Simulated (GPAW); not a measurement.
# Br K edge of AgBr (Fm-3m): cell size and cost

How large a supercell does the Br K edge of AgBr (Fm-3m) need, and what does it cost? The absorber has 6 Ag at 2.87 Å (octahedral, site symmetry m-3m).

The runs were made apart and are set side by side; the one with the holes farthest apart serves as the reference. All curves get a further Gaussian of 1.5 eV full width, so that line shapes and meshes matter less.

The database entry behind the starting cell differs from later determinations by our own check (about 0.6 % short of the room-temperature cell), so it need not match the best structure at ambient conditions.

### Step 1. Cost and result by level

| run | hole distance (Å) | k mesh | core time | raw zero (eV) | zero less the added terms (eV) | r.m.s. from the reference after the best shift (%) |
| --- | --- | --- | --- | --- | --- | --- |
| GPAW PBE, 8 atoms | 5.7 | 4×4×4 | 3.3 min | 13512.0 | - | 9 |
| GPAW PBE, 12 atoms | 7.0 | 3×3×3 | 10 min | 13512.2 | - | - |

Times are from shared hosts.

```tsv
E (eV)	GPAW PBE, 8 atoms	GPAW PBE, 12 atoms
-2.0	0.00	0.00
-0.5	0.06	0.04
1.0	0.35	0.33
2.5	0.78	0.93
4.0	1.02	1.25
5.5	1.64	1.56
7.0	2.06	1.75
8.5	1.19	1.10
10.0	0.51	0.61
11.5	0.40	0.47
13.0	0.54	0.51
14.5	0.89	0.84
16.0	1.17	1.20
17.5	1.28	1.30
19.0	1.24	1.22
20.5	1.17	1.15
22.0	1.21	1.16
23.5	1.32	1.27
25.0	1.42	1.47
26.5	1.49	1.53
28.0	1.39	1.33
29.5	1.20	1.14
31.0	1.06	1.03
```

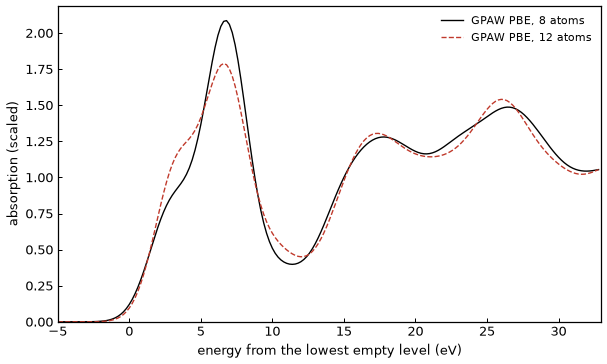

The spectra after the common broadening.

### Step 2. Reading

The smallest cell differs from the reference by 9 % r.m.s. after a shift of 0.2 eV at 0.31 of its cost, so it already gives the shape. Its highest intensity below 24 eV lies at 6.8 eV against 6.6 eV. Whether the reference itself is converged wasn't tested.

The script folds with a Gaussian, whereas the core hole's own line is a Lorentzian, so the onset is too steep and the first peak too high. Lifetime broadening is put in by hand, and intensities beyond about 20 eV depend on it. Meshes are coarse enough for small ripples in AgBr (Fm-3m). Some cells keep the holes under 6.5 Å apart, so shapes are probably not fully converged. The structures are entries of the Crystallography Open Database, used as given.

Measured cost of this study's runs, whether or not they are used above (GPAW, PBE, AgBr, cutoff 430 eV), on shared hosts:

| run | atoms | k-mesh | spectrum's k-mesh | empty bands | core hole | hardware | runs | wall time |
| --- | --- | --- | --- | --- | --- | --- | --- | --- |
| SCF | 2 | 8×8×8 | – | – | – | 4 MPI ranks of Arm Neoverse V2 | 1 | 3.9 s |
| SCF | 12 | 3×3×3 | – | – | – | 4 MPI ranks of Arm Neoverse V2 | 1 | 31 s |
| core-level spectrum | 12 | 3×3×3 | 3×3×3 | 171 | FCH | 4 MPI ranks of Arm Neoverse V2 | 1 | 2.6 min |
| SCF | 12 | 2×2×2 | – | – | – | 4 MPI ranks of Arm Neoverse V2 | 1 | 20 s |
| SCF | 2 | 8×8×8 | – | – | – | 2 MPI ranks of Arm Neoverse V1 | 1 | 6.8 s |
| SCF | 8 | 3×3×3 | – | – | – | 2 MPI ranks of Arm Neoverse V1 | 4 | 14 to 17 s each |
| core-level spectrum | 8 | 3×3×3 | 4×4×4 | 115 | FCH | 2 MPI ranks of Arm Neoverse V1 | 1 | 98 s |

[Logs are printed without paths, hosts, clocks, repeated set-up lines and the standing remarks that a program may print on its own settings, such as how far it seeks lower states.]

[Hosts, paths, dates, database ids (printed as entryN), source tags and the programs' standing remarks are cut or masked in the printed files.]
